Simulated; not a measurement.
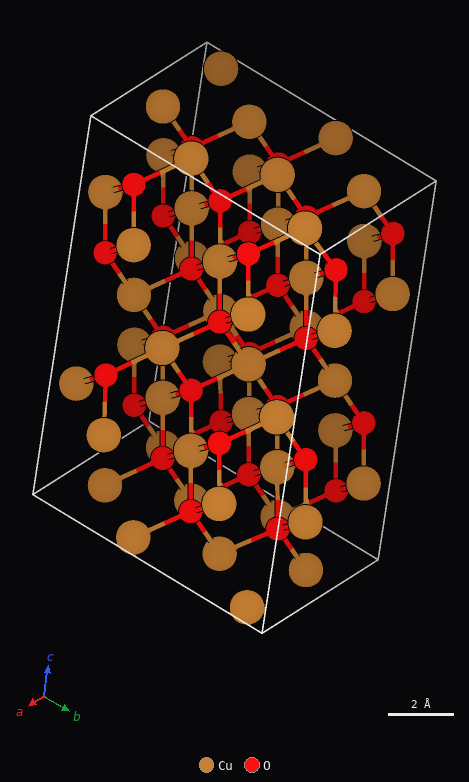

The input geometry (ball-and-stick view of the cell of the calculation, seen slightly off an axis). An atom can appear more than once, as a periodic image. Near neighbours in the periodic cell (some may lie outside the picture): Cu has 4 O at 1.90 to 1.98 Å; Cu has 3 O at 1.90 to 2.01 Å; O has 4 Cu at 1.90 to 2.01 Å.

Geometry relaxation of Cu32O31 (part 1 of 7)

- system: Cu32O31 (defect cell, 63 atoms in the cell)
- method: DFT PBE, scalar-relativistic, plane waves, PAW, spin-polarised

The structure derives from a Materials Project entry.

The input:
```yaml
crystal:
  lattice:
    - [-7.963872, 0.0, 0.0]
    - [0.0, -8.6142, 0.0]
    - [3.981936, 4.3071, 10.311856]
  atoms:
    - { symbol: Cu, position: [0.875, 0.375, 0.5] }
    - { symbol: Cu, position: [0.625, 0.125, 0.5] }
    - { symbol: Cu, position: [0.875, 0.375, 0.0] }
    - { symbol: Cu, position: [0.6235773564, 0.1247048548, -0.0029275324], spin: 0.5 }
    - { symbol: Cu, position: [0.8694611866, 0.8695122526, -0.0045548626], spin: 0.5 }
    - { symbol: Cu, position: [0.375, 0.375, 0.5] }
    - { symbol: Cu, position: [0.625, 0.625, 0.0] }
    - { symbol: Cu, position: [0.875, 0.875, 0.5] }
    - { symbol: Cu, position: [0.125, 0.125, 0.5] }
    - { symbol: Cu, position: [0.375, 0.375, 0.0] }
    - { symbol: Cu, position: [0.625, 0.625, 0.5] }
    - { symbol: Cu, position: [0.125, 0.125, 0.0] }
    - { symbol: Cu, position: [0.375, 0.875, 0.0] }
    - { symbol: Cu, position: [0.125, 0.625, 0.0] }
    - { symbol: Cu, position: [0.375, 0.875, 0.5] }
    - { symbol: Cu, position: [0.125, 0.625, 0.5] }
    - { symbol: Cu, position: [-0.0020110638, 0.2462205298, 0.2466574406], spin: 0.5 }
    - { symbol: Cu, position: [0.7460684498, -0.0004740412, 0.2435852082], spin: 0.5 }
    - { symbol: Cu, position: [0.0, 0.25, 0.75] }
    - { symbol: Cu, position: [0.75, 0.0, 0.75] }
    - { symbol: Cu, position: [0.0, 0.75, 0.75] }
    - { symbol: Cu, position: [0.5, 0.25, 0.25] }
    - { symbol: Cu, position: [0.75, 0.5, 0.75] }
    - { symbol: Cu, position: [0.0, 0.75, 0.25] }
    - { symbol: Cu, position: [0.25, 0.0, 0.25] }
    - { symbol: Cu, position: [0.5, 0.25, 0.75] }
    - { symbol: Cu, position: [0.75, 0.5, 0.25] }
    - { symbol: Cu, position: [0.25, 0.0, 0.75] }
    - { symbol: Cu, position: [0.5, 0.75, 0.75] }
    - { symbol: Cu, position: [0.25, 0.5, 0.75] }
    - { symbol: Cu, position: [0.5, 0.75, 0.25] }
    - { symbol: Cu, position: [0.25, 0.5, 0.25] }
    - { symbol: O, position: [0.8125, 0.0625, 0.625] }
    - { symbol: O, position: [0.8125, 0.5625, 0.625] }
    - { symbol: O, position: [0.3125, 0.0625, 0.125] }
    - { symbol: O, position: [0.5625, 0.3125, 0.625] }
    - { symbol: O, position: [0.8125, 0.5625, 0.125] }
    - { symbol: O, position: [0.3125, 0.0625, 0.625] }
    - { symbol: O, position: [0.5581622164, 0.3112665496, 0.1236486039] }
    - { symbol: O, position: [0.3125, 0.5625, 0.625] }
    - { symbol: O, position: [0.5582490786, 0.8141238398, 0.1216699264] }
    - { symbol: O, position: [0.0625, 0.3125, 0.625] }
    - { symbol: O, position: [0.3125, 0.5625, 0.125] }
    - { symbol: O, position: [0.5625, 0.8125, 0.625] }
    - { symbol: O, position: [0.0624008088, 0.3150318338, 0.1253768413] }
    - { symbol: O, position: [0.0585687661, 0.8140480651, 0.1253860649] }
    - { symbol: O, position: [0.0625, 0.8125, 0.625] }
    - { symbol: O, position: [0.9383357557, 0.1929013782, 0.3742086782] }
    - { symbol: O, position: [0.9375, 0.1875, 0.875] }
    - { symbol: O, position: [0.9375, 0.6875, 0.875] }
    - { symbol: O, position: [0.4375, 0.1875, 0.375] }
    - { symbol: O, position: [0.6875, 0.4375, 0.875] }
    - { symbol: O, position: [0.9375, 0.6875, 0.375] }
    - { symbol: O, position: [0.4375, 0.1875, 0.875] }
    - { symbol: O, position: [0.6875, 0.4375, 0.375] }
    - { symbol: O, position: [0.4375, 0.6875, 0.875] }
    - { symbol: O, position: [0.6875, 0.9375, 0.375] }
    - { symbol: O, position: [0.1875, 0.4375, 0.875] }
    - { symbol: O, position: [0.4375, 0.6875, 0.375] }
    - { symbol: O, position: [0.6812802892, 0.9399041382, 0.8756474598] }
    - { symbol: O, position: [0.1875, 0.4375, 0.375] }
    - { symbol: O, position: [0.1875, 0.9375, 0.375] }
    - { symbol: O, position: [0.1875, 0.9375, 0.875] }
magnetization:
  spin_polarized: true
basis:
  ecutwfc: 420
  fft_grid_basis: typed
kpoints:
  mp_grid: { grid: [2, 2, 2] }
hamiltonian:
  xc: pbe
  pseudopotentials: { kind: paw }
scf:
  occupations: { method: gaussian, width: 0.05 }
output:
  forces: true
  stress: false
  eigenvalues: false
  bader: false
  write_density: false
  volumetric_format: npy
  populations: true
relax:
  adjacent_minimum: "off"
  max_steps: 30
  f_tol: 0.05
```

Run on 8 threads of AMD EPYC (Zen 5), 32 GiB of memory available, shared host.

Command:
```bash
dft run input.yaml --threads 8 --pin off --max-ram 16384MiB --backend cpu --events-out ev --progress --plain --runs-dir out
```

Log:
```
settings of this run that can trade accuracy for cost: output.eigenvalues: false. Do not mix this run's numbers with those of runs without the same settings; the input reference describes each key
Engine: dft, x86_64-unknown-linux-gnu
Pseudopotentials: kind: paw
Pseudopotential: Cu, paw, valence charge 19, recommended cutoff 420 eV (normal), Cu.paw
Pseudopotential: O, paw, valence charge 6, recommended cutoff 420 eV (normal), O.paw
Functional definition: PBE
  parameter kappa = 0.804
  parameter beta = 0.06672455060314922
  exchange = pbe_x(kappa = kappa, mu = beta*pi^2/3)
  correlation = pbe_c(beta = beta)
Crystal: 63 atoms, lattice volume = 707.418 Å³
Basis set: ecut = 420 eV, 13865 PW (Γ), exchange–correlation on 108×120×160 points (8 copies of the dense FFT grid, shifted against one another)
Bands: 478, of which v1, the nominal top of the filled ones, is band 397 counted from 1 (396 counted from 0)
Symmetry: 1 space group operations
Space group: P1 (ITA 1), of the structure as read, at distance tolerance 8.9e-5 Å
Magnetic group: BNS 1.1 (UNI 1), of the structure as read, at distance tolerance 8.9e-5 Å
k-points: 8
Non-local potential: Cu, projectors of the file, l = 0: 3, l = 1: 2, l = 2: 3, l = 3: 1
Non-local potential: O, projectors of the file, l = 0: 2, l = 1: 2, l = 2: 1
PAW form: soft (Blöchl's): semilocal exchange-correlation on the pseudo side does not see the compensation charge
PAW one-centre angular grid: Cu, 590 points (default); XC on 64 Gauss nodes
PAW one-centre angular grid: O, 110 points (default); XC on 64 Gauss nodes
Initial density: superposition of atomic densities (chi_scale 0.1, normalization cell, long waves kept (reshape's long-wave potential 0.38 eV rms))
Starting moments: Σ|m| = 2 μB on 4 of 63 sites
Initial wavefunctions: pseudopotential atomic-orbital guess
Functional: x = pbe(κ = 0.804, μ = 0.2195149727645171), c = pbe(β = 0.06672455060314922)
SCF iter   1: F=—  HF=-229552.546257 eV  |F-HF|=—  |Δ(HF+E_count)|=         —  Δρ=4.59e-2 (↑3.23e-2 ↓4.59e-2)  dr2=4.61e1  dr2_m=1.86e0  M=0.166 μB ∫|m|=0.298 μB  β_m=0.30  ethr=3.10e-3  ⟨swp⟩=4.5  Hψ=22980  notcnv=0  defer=196
preconditioner: auto → Kerker (q_TF=auto, 2.781 Å⁻¹)  [metal: Δε(μ)=0.008 eV  Ē_g=11.115 eV  σ=0.050 eV  W_gap=0.09  n_scr=256 (ndim 8)  ℏωp=32.4 eV  f_vac=0.009  D(μ)=35.46/eV (n_scr^D=322)]
spin=Collinear: Kerker preconditioning applied to the charge; magnetization (m = ρ↑ − ρ↓) channel mixes plain (no charge-response kernel on spin).
SCF iter   2: F=—  HF=-229552.646524 eV  |F-HF|=—  |Δ(HF+E_count)|=   1.00e-1  Δρ=3.15e-2 (↑3.15e-2 ↓2.98e-2)  dr2=1.47e1  dr2_m=7.81e-1  M=0.253 μB ∫|m|=0.430 μB  β_m=0.30  ethr=3.10e-3  ⟨swp⟩=2.0  Hψ=10514  notcnv=0  defer=1047
SCF iter   3: F=—  HF=-229553.852239 eV  |F-HF|=—  |Δ(HF+E_count)|=    1.21e0  Δρ=3.08e-2 (↑3.08e-2 ↓3.06e-2)  dr2=3.55e1  dr2_m=4.46e-1  M=0.163 μB ∫|m|=0.351 μB  β_m=0.30  ethr=1.85e-3  ⟨swp⟩=2.3  Hψ=9251  notcnv=0  defer=1047
SCF iter   4: F=—  HF=-229553.855917 eV  |F-HF|=—  |Δ(HF+E_count)|=   3.68e-3  Δρ=1.29e-2 (↑1.29e-2 ↓1.26e-2)  dr2=5.17e0  dr2_m=2.21e-1  M=0.180 μB ∫|m|=0.363 μB  β_m=0.30  ethr=1.85e-3  ⟨swp⟩=2.0  Hψ=9023  notcnv=0  defer=1044
SCF iter   5: F=—  HF=-229554.344728 eV  |F-HF|=—  |Δ(HF+E_count)|=   4.89e-1  Δρ=2.05e-2 (↑2.05e-2 ↓1.84e-2)  dr2=8.27e0  dr2_m=6.74e-2  M=0.333 μB ∫|m|=0.487 μB  β_m=0.30  ethr=6.51e-4  ⟨swp⟩=2.1  Hψ=9226  notcnv=0  defer=1044
SCF iter   6: F=—  HF=-229553.743478 eV  |F-HF|=—  |Δ(HF+E_count)|=   6.01e-1  Δρ=6.76e-3 (↑6.76e-3 ↓4.05e-3)  dr2=1.08e0  dr2_m=4.85e-2  M=0.280 μB ∫|m|=0.438 μB  β_m=0.30  ethr=6.51e-4  ⟨swp⟩=2.1  Hψ=7853  notcnv=0  defer=1044
SCF iter   7: F=—  HF=-229553.706323 eV  |F-HF|=—  |Δ(HF+E_count)|=   3.72e-2  Δρ=5.48e-3 (↑4.49e-3 ↓5.48e-3)  dr2=1.22e0  dr2_m=3.76e-2  M=0.235 μB ∫|m|=0.385 μB  β_m=0.30  ethr=1.35e-4  ⟨swp⟩=2.2  Hψ=9224  notcnv=0  defer=1049
SCF iter   8: F=—  HF=-229553.667108 eV  |F-HF|=—  |Δ(HF+E_count)|=   3.92e-2  Δρ=4.20e-3 (↑4.20e-3 ↓4.18e-3)  dr2=4.92e-1  dr2_m=1.79e-2  M=0.251 μB ∫|m|=0.392 μB  β_m=0.30  ethr=1.35e-4  ⟨swp⟩=2.0  Hψ=7605  notcnv=0  defer=1049
SCF iter   9: F=—  HF=-229553.724898 eV  |F-HF|=—  |Δ(HF+E_count)|=   5.78e-2  Δρ=3.42e-3 (↑3.42e-3 ↓3.28e-3)  dr2=2.86e-1  dr2_m=1.07e-2  M=0.248 μB ∫|m|=0.383 μB  β_m=0.30  ethr=6.19e-5  ⟨swp⟩=2.0  Hψ=9175  notcnv=0  defer=1049
SCF iter  10: F=—  HF=-229553.720196 eV  |F-HF|=—  |Δ(HF+E_count)|=   4.70e-3  Δρ=4.55e-3 (↑3.20e-3 ↓4.55e-3)  dr2=6.35e-1  dr2_m=1.05e-2  M=0.207 μB ∫|m|=0.339 μB  β_m=0.30  ethr=3.60e-5  ⟨swp⟩=2.0  Hψ=9135  notcnv=0  defer=1049
Mixer restart at iter 10: flushing history
spin-set hold released at iteration 10 (site moments contracting): the magnetisation degrees of freedom join the quasi-Newton model from the next iteration; the mixer history was flushed
SCF iter  11: F=—  HF=-229553.735358 eV  |F-HF|=—  |Δ(HF+E_count)|=   1.52e-2  Δρ=5.23e-3 (↑5.23e-3 ↓4.79e-3)  dr2=5.47e-1  dr2_m=3.95e-3  M=0.226 μB ∫|m|=0.355 μB  β_m=0.20  ethr=3.60e-5  ⟨swp⟩=2.0  Hψ=9428  notcnv=0  defer=1049
SCF iter  12: F=—  HF=-229553.700124 eV  |F-HF|=—  |Δ(HF+E_count)|=   3.52e-2  Δρ=1.57e-3 (↑1.00e-3 ↓1.57e-3)  dr2=1.32e-1  dr2_m=4.99e-3  M=0.213 μB ∫|m|=0.339 μB  β_m=0.17  ethr=3.60e-5  ⟨swp⟩=2.0  Hψ=8963  notcnv=0  defer=1050
SCF iter  13: F=—  HF=-229553.698793 eV  |F-HF|=—  |Δ(HF+E_count)|=   1.33e-3  Δρ=1.81e-3 (↑1.26e-3 ↓1.81e-3)  dr2=1.41e-1  dr2_m=3.11e-3  M=0.200 μB ∫|m|=0.322 μB  β_m=0.15  ethr=1.66e-5  ⟨swp⟩=1.0  Hψ=7562  notcnv=0  defer=1050
SCF iter  14: F=—  HF=-229553.693956 eV  |F-HF|=—  |Δ(HF+E_count)|=   4.84e-3  Δρ=6.89e-4 (↑6.89e-4 ↓4.78e-4)  dr2=4.18e-2  dr2_m=7.74e-4  M=0.187 μB ∫|m|=0.303 μB  β_m=0.43  ethr=1.66e-5  ⟨swp⟩=1.6  Hψ=7042  notcnv=0  defer=1050
SCF iter  15: F=—  HF=-229553.696887 eV  |F-HF|=—  |Δ(HF+E_count)|=   2.93e-3  Δρ=1.73e-3 (↑1.62e-3 ↓1.73e-3)  dr2=1.35e-1  dr2_m=2.69e-4  M=0.153 μB ∫|m|=0.259 μB  β_m=0.43  ethr=5.27e-6  ⟨swp⟩=2.0  Hψ=9323  notcnv=0  defer=1050
SCF iter  16: F=—  HF=-229553.692725 eV  |F-HF|=—  |Δ(HF+E_count)|=   4.16e-3  Δρ=1.03e-3 (↑1.03e-3 ↓9.62e-4)  dr2=2.39e-2  dr2_m=8.68e-5  M=0.145 μB ∫|m|=0.244 μB  β_m=0.36  ethr=5.27e-6  ⟨swp⟩=2.0  Hψ=8960  notcnv=0  defer=1050
SCF iter  17: F=—  HF=-229553.691145 eV  |F-HF|=—  |Δ(HF+E_count)|=   1.58e-3  Δρ=3.69e-4 (↑3.69e-4 ↓3.65e-4)  dr2=8.19e-3  dr2_m=7.20e-5  M=0.133 μB ∫|m|=0.228 μB  β_m=0.35  ethr=3.01e-6  ⟨swp⟩=2.0  Hψ=7708  notcnv=0  defer=1050
SCF iter  18: F=—  HF=-229553.691040 eV  |F-HF|=—  |Δ(HF+E_count)|=   1.05e-4  Δρ=4.74e-4 (↑4.23e-4 ↓4.74e-4)  dr2=7.78e-3  dr2_m=6.42e-5  M=0.126 μB ∫|m|=0.217 μB  β_m=0.29  ethr=1.03e-6  ⟨swp⟩=2.0  Hψ=8130  notcnv=0  defer=1050
SCF iter  19: F=—  HF=-229553.690703 eV  |F-HF|=—  |Δ(HF+E_count)|=   3.37e-4  Δρ=2.44e-4 (↑2.09e-4 ↓2.44e-4)  dr2=1.85e-3  dr2_m=4.14e-5  M=0.120 μB ∫|m|=0.207 μB  β_m=0.34  ethr=9.80e-7  ⟨swp⟩=1.1  Hψ=6600  notcnv=0  defer=1050
SCF iter  20: F=—  HF=-229553.690946 eV  |F-HF|=—  |Δ(HF+E_count)|=   2.44e-4  Δρ=2.58e-4 (↑2.58e-4 ↓2.36e-4)  dr2=1.57e-3  dr2_m=2.74e-5  M=0.113 μB ∫|m|=0.194 μB  β_m=0.28  ethr=2.33e-7  ⟨swp⟩=2.0  Hψ=10039  notcnv=0  defer=1050
SCF iter  21: F=—  HF=-229553.690956 eV  |F-HF|=—  |Δ(HF+E_count)|=   9.69e-6  Δρ=2.33e-4 (↑1.58e-4 ↓2.33e-4)  dr2=8.73e-4  dr2_m=3.06e-5  M=0.110 μB ∫|m|=0.187 μB  β_m=0.25  ethr=1.97e-7  ⟨swp⟩=2.0  Hψ=8879  notcnv=0  defer=1050
SCF iter  22: F=—  HF=-229553.690925 eV  |F-HF|=—  |Δ(HF+E_count)|=   3.06e-5  Δρ=1.22e-4 (↑1.17e-4 ↓1.22e-4)  dr2=2.60e-4  dr2_m=2.50e-5  M=0.108 μB ∫|m|=0.184 μB  β_m=0.24  ethr=1.10e-7  ⟨swp⟩=1.5  Hψ=6777  notcnv=0  defer=1050
SCF iter  23: F=—  HF=-229553.690908 eV  |F-HF|=—  |Δ(HF+E_count)|=   1.76e-5  Δρ=9.91e-5 (↑6.78e-5 ↓9.91e-5)  dr2=8.53e-5  dr2_m=2.41e-5  M=0.108 μB ∫|m|=0.182 μB  β_m=0.39  ethr=3.27e-8  ⟨swp⟩=1.9  Hψ=6968  notcnv=0  defer=1050
SCF iter  24: F=—  HF=-229553.690928 eV  |F-HF|=—  |Δ(HF+E_count)|=   2.06e-5  Δρ=1.12e-4 (↑1.03e-4 ↓1.12e-4)  dr2=1.83e-4  dr2_m=2.25e-5  M=0.107 μB ∫|m|=0.179 μB  β_m=0.38  ethr=7.87e-9  ⟨swp⟩=3.0  Hψ=20104  notcnv=0
SCF iter  25: F=—  HF=-229553.690949 eV  |F-HF|=—  |Δ(HF+E_count)|=   2.11e-5  Δρ=1.12e-4 (↑1.12e-4 ↓9.91e-5)  dr2=2.67e-4  dr2_m=1.88e-5  M=0.105 μB ∫|m|=0.174 μB  β_m=0.38  ethr=1.07e-8  ⟨swp⟩=2.0  Hψ=12483  notcnv=0  defer=1050
SCF iter  26: F=—  HF=-229553.690979 eV  |F-HF|=—  |Δ(HF+E_count)|=   2.94e-5  Δρ=1.67e-4 (↑1.67e-4 ↓1.23e-4)  dr2=6.53e-4  dr2_m=1.67e-5  M=0.105 μB ∫|m|=0.170 μB  β_m=0.07  ethr=1.07e-8  ⟨swp⟩=2.2  Hψ=12896  notcnv=0  defer=1050  recentre
SCF iter  27: F=—  HF=-229553.690944 eV  |F-HF|=—  |Δ(HF+E_count)|=   3.46e-5  Δρ=5.68e-5 (↑5.63e-5 ↓5.68e-5)  dr2=4.22e-5  dr2_m=1.81e-5  M=0.105 μB ∫|m|=0.172 μB  β_m=0.25  ethr=7.87e-9  ⟨swp⟩=1.0  Hψ=20443  notcnv=0
SCF iter  28: F=—  HF=-229553.690951 eV  |F-HF|=—  |Δ(HF+E_count)|=   7.18e-6  Δρ=5.67e-5 (↑5.67e-5 ↓5.05e-5)  dr2=4.10e-5  dr2_m=1.62e-5  M=0.105 μB ∫|m|=0.169 μB  β_m=0.62  ethr=5.31e-9  ⟨swp⟩=2.5  Hψ=15568  notcnv=0
SCF iter  29: F=—  HF=-229553.690966 eV  |F-HF|=—  |Δ(HF+E_count)|=   1.42e-5  Δρ=7.40e-5 (↑7.23e-5 ↓7.40e-5)  dr2=9.83e-5  dr2_m=1.37e-5  M=0.106 μB ∫|m|=0.168 μB  β_m=0.23  ethr=5.17e-9  ⟨swp⟩=3.0  Hψ=17899  notcnv=0
SCF iter  30: F=—  HF=-229553.690973 eV  |F-HF|=—  |Δ(HF+E_count)|=   7.51e-6  Δρ=6.53e-5 (↑6.53e-5 ↓6.17e-5)  dr2=6.89e-5  dr2_m=1.23e-5  M=0.109 μB ∫|m|=0.170 μB  β_m=0.39  ethr=5.17e-9  ⟨swp⟩=2.0  Hψ=12668  notcnv=0  defer=1050
SCF iter  31: F=—  HF=-229553.691006 eV  |F-HF|=—  |Δ(HF+E_count)|=   3.33e-5  Δρ=1.28e-4 (↑1.28e-4 ↓1.18e-4)  dr2=3.48e-4  dr2_m=1.30e-5  M=0.116 μB ∫|m|=0.180 μB  β_m=0.13  ethr=5.17e-9  ⟨swp⟩=3.0  Hψ=20144  notcnv=0  recentre
SCF iter  32: F=—  HF=-229553.690981 eV  |F-HF|=—  |Δ(HF+E_count)|=   2.57e-5  Δρ=5.04e-5 (↑5.04e-5 ↓4.69e-5)  dr2=1.81e-5  dr2_m=1.24e-5  M=0.116 μB ∫|m|=0.179 μB  β_m=0.39  ethr=5.17e-9  ⟨swp⟩=1.0  Hψ=20268  notcnv=0
SCF iter  33: F=—  HF=-229553.690990 eV  |F-HF|=—  |Δ(HF+E_count)|=   9.26e-6  Δρ=5.42e-5 (↑5.42e-5 ↓4.68e-5)  dr2=2.29e-5  dr2_m=1.36e-5  M=0.119 μB ∫|m|=0.185 μB  β_m=0.70  ethr=2.28e-9  ⟨swp⟩=2.5  Hψ=14979  notcnv=0
SCF iter  34: F=—  HF=-229553.691006 eV  |F-HF|=—  |Δ(HF+E_count)|=   1.63e-5  Δρ=6.54e-5 (↑6.34e-5 ↓6.54e-5)  dr2=4.33e-5  dr2_m=1.71e-5  M=0.129 μB ∫|m|=0.200 μB  β_m=0.85  ethr=2.28e-9  ⟨swp⟩=3.0  Hψ=18165  notcnv=0
SCF iter  35: F=—  HF=-229553.691030 eV  |F-HF|=—  |Δ(HF+E_count)|=   2.34e-5  Δρ=1.16e-4 (↑1.16e-4 ↓8.04e-5)  dr2=1.54e-4  dr2_m=2.21e-5  M=0.140 μB ∫|m|=0.222 μB  β_m=0.37  ethr=2.28e-9  ⟨swp⟩=3.0  Hψ=20225  notcnv=0  recentre
SCF iter  36: F=-229553.690981 eV  HF=-229553.691020 eV  |F-HF|=3.93e-5  |Δ(HF+E_count)|=   9.24e-6  Δρ=8.23e-5 (↑5.16e-5 ↓8.23e-5)  dr2=4.32e-5  dr2_m=2.13e-5  M=0.139 μB ∫|m|=0.219 μB  β_m=0.61  ethr=2.28e-9  ⟨swp⟩=1.0  Hψ=20682  notcnv=0
SCF iter  37: F=-229553.690987 eV  HF=-229553.691051 eV  |F-HF|=6.41e-5  |Δ(HF+E_count)|=   3.01e-5  Δρ=9.09e-5 (↑9.09e-5 ↓7.88e-5)  dr2=6.95e-5  dr2_m=3.16e-5  M=0.159 μB ∫|m|=0.258 μB  β_m=0.64  ethr=2.28e-9  ⟨swp⟩=3.0  Hψ=20204  notcnv=0
SCF iter  38: F=-229553.690984 eV  HF=-229553.691097 eV  |F-HF|=1.14e-4  |Δ(HF+E_count)|=   4.69e-5  Δρ=1.17e-4 (↑9.88e-5 ↓1.17e-4)  dr2=1.21e-4  dr2_m=4.79e-5  M=0.187 μB ∫|m|=0.319 μB  β_m=0.59  ethr=2.28e-9  ⟨swp⟩=2.0  Hψ=12842  notcnv=0  defer=1050
SCF iter  39: F=-229553.690862 eV  HF=-229553.691170 eV  |F-HF|=3.08e-4  |Δ(HF+E_count)|=   7.23e-5  Δρ=1.51e-4 (↑1.51e-4 ↓1.47e-4)  dr2=3.24e-4  dr2_m=7.41e-5  M=0.223 μB ∫|m|=0.399 μB  β_m=0.95  ethr=2.28e-9  ⟨swp⟩=2.0  Hψ=12930  notcnv=0  defer=1050  recentre
SCF iter  40: F=-229553.685242 eV  HF=-229553.691511 eV  |F-HF|=6.27e-3  |Δ(HF+E_count)|=   3.41e-4  Δρ=5.15e-4 (↑4.99e-4 ↓5.15e-4)  dr2=5.83e-3  dr2_m=7.35e-5  M=0.229 μB ∫|m|=0.398 μB  β_m=0.99  ethr=2.28e-9  ⟨swp⟩=3.0  Hψ=13249  notcnv=0  defer=1050  recentre
SCF iter  41: F=-229553.689784 eV  HF=-229553.691223 eV  |F-HF|=1.44e-3  |Δ(HF+E_count)|=   2.88e-4  Δρ=2.78e-4 (↑2.78e-4 ↓2.17e-4)  dr2=1.37e-3  dr2_m=6.85e-5  M=0.225 μB ∫|m|=0.384 μB  β_m=0.49  ethr=2.28e-9  ⟨swp⟩=3.0  Hψ=13687  notcnv=0  defer=1050  recentre
SCF iter  42: F=-229553.691023 eV  HF=-229553.691126 eV  |F-HF|=1.03e-4  |Δ(HF+E_count)|=   9.69e-5  Δρ=1.18e-4 (↑1.07e-4 ↓1.18e-4)  dr2=1.14e-4  dr2_m=5.71e-5  M=0.206 μB ∫|m|=0.351 μB  β_m=1.00  ethr=2.28e-9  ⟨swp⟩=2.1  Hψ=12945  notcnv=0  defer=1050
SCF iter  43: F=-229553.690921 eV  HF=-229553.691186 eV  |F-HF|=2.64e-4  |Δ(HF+E_count)|=   5.92e-5  Δρ=1.73e-4 (↑1.04e-4 ↓1.73e-4)  dr2=2.63e-4  dr2_m=7.11e-5  M=0.234 μB ∫|m|=0.400 μB  β_m=0.90  ethr=2.28e-9  ⟨swp⟩=2.0  Hψ=12800  notcnv=0  defer=1050  recentre
SCF iter  44: F=-229553.686438 eV  HF=-229553.691439 eV  |F-HF|=5.00e-3  |Δ(HF+E_count)|=   2.54e-4  Δρ=4.63e-4 (↑4.63e-4 ↓4.40e-4)  dr2=4.68e-3  dr2_m=7.18e-5  M=0.237 μB ∫|m|=0.397 μB  β_m=0.94  ethr=2.28e-9  ⟨swp⟩=2.0  Hψ=12962  notcnv=0  defer=1050  recentre
```

Run time: the run behind this (63 atoms in its input) took 9.9 min of wall time on 8 threads of AMD EPYC 9R45 (Zen 5). The machine was shared, so the time is rough. The program was a development build.
